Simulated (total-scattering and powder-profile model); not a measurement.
# Thermal motion in the pair distribution function of LiVO₂

LiVO₂ in the cubic space group Fd3̄m, with a = 8.254 Å (computed by DFT). G(r) was computed for X-rays from the same positions with three strengths of thermal motion, and cut at Q = 20 Å⁻¹, which leaves small ripples.

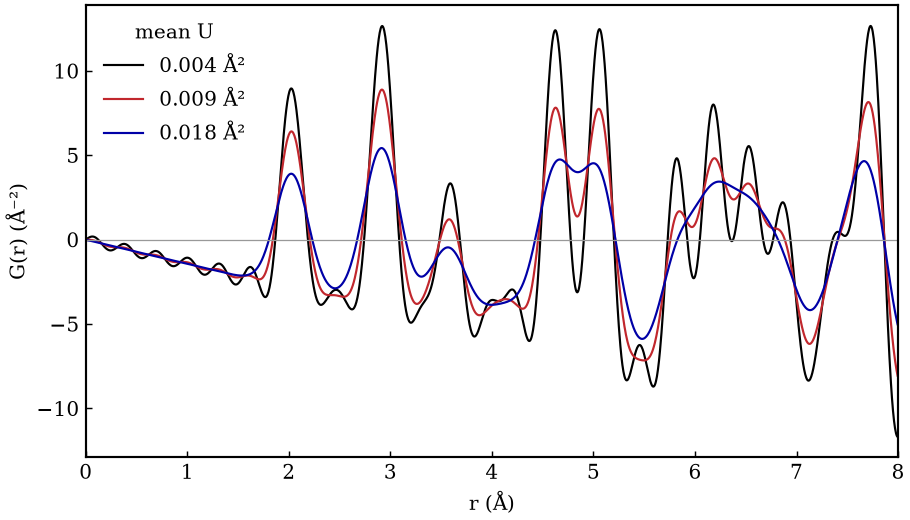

The highest peak shown, at 7.73 Å, sinks from 12.7 to 4.7 Å⁻² as the mean square displacement of the atoms (along one direction) goes from 0.004 to 0.018 Å². A pair's distance spreads by the displacements of both atoms, so its peak has the variance Uᵢ + Uⱼ; the number of pairs, and with it the area, stays. The model lets near neighbours move partly together, which keeps the first peaks sharper than the far ones. The run says nothing on whether this crystal structure is the stable one.
